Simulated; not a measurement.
# How the atoms sit in LaSF

LaSF, tetragonal, space group P4/nmm (No. 129), with a = 4.057 Å and c = 7.027 Å. The picture shows the structure after relaxing cell and atoms with PBE.

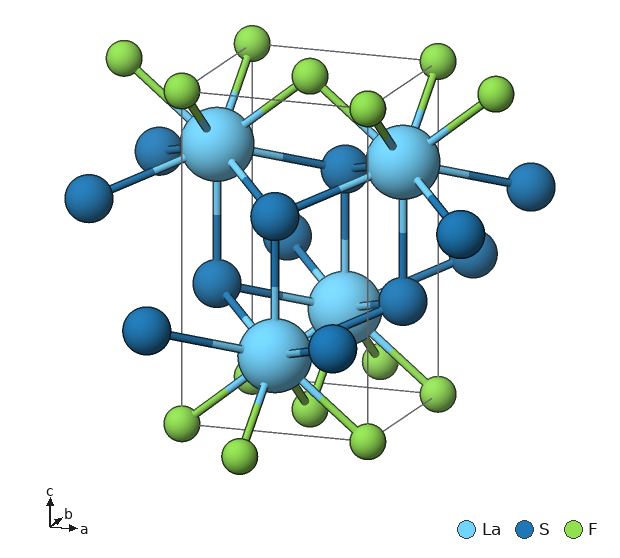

Thin lines mark the conventional cell. Atoms beyond the cell are drawn where they complete the neighbours of those inside.

Each La has five S and four F neighbours, four at 2.60 Å and five at 2.94–2.99 Å, at the corners of a distorted tricapped trigonal prism. Each S is bound to five La. Each F is bound to four La. Taken together, the bonds run through the whole crystal in three dimensions.

The conventional cell holds 2 formula units in 115.6 Å³, which makes a density of 5.46 g/cm³. The structure is taken as given: this run doesn't tell whether it is the form that the compound takes at room conditions.

The run (cell relaxation, PBE, LaSF, 6 atoms, k-mesh 7×7×4, cutoff 420 eV) took 17 s on 1 thread of AMD EPYC 9R45 (Zen 5), shared host.
